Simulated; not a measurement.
# PbSe: vibrational heat capacity

Clausthalite (PbSe, space group Fm3̄m, No. 225), with a = 6.178 Å. The phonons behind the curve were computed with r²SCAN from displaced atoms in supercells that cover a 6 × 6 × 6 mesh of wavevectors (a plane-wave cutoff of 500 eV and 6 × 6 × 6 k-points for the unit cell), at the computed lattice constants.

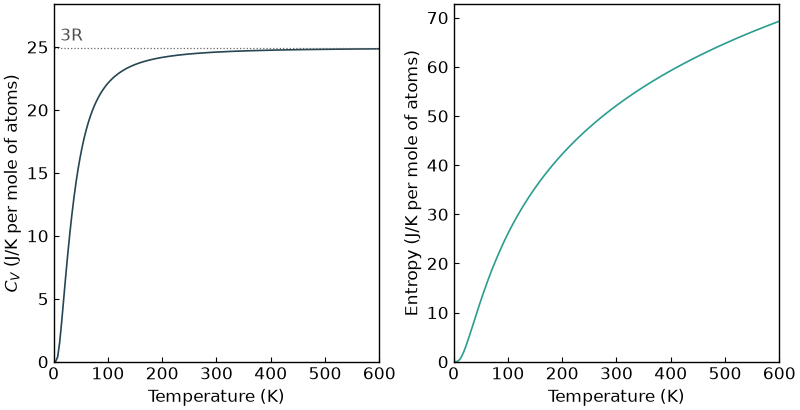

At 300 K the heat capacity is 24.6 J/K per mole of atoms, 99 % of the classical 3R = 24.9. It passes half of the classical value at 36 K. The highest phonon frequency is 152 cm⁻¹, which corresponds to 219 K: far below that temperature the stiffest modes are hardly excited. The vibrational entropy at 300 K is 52.1 J/K per mole of atoms. All of this is harmonic, at constant volume.

The lowest polar modes of PbSe at the zone centre depend strongly on volume, functional and k-points, so their values here are no measure of the real ones.

Run time: 3.5 min on 1 × NVIDIA GB200 (shared by up to 2 runs) with 18 threads of Arm Neoverse V2, shared host (finite-displacement phonons and thermal conductivity, r2SCAN, PbSe, 2 atoms in the unit cell, k-mesh 6×6×6, cutoff 500 eV, q-mesh 6×6×6, third-order supercell 3×3×3, dense mesh 17×17×17).
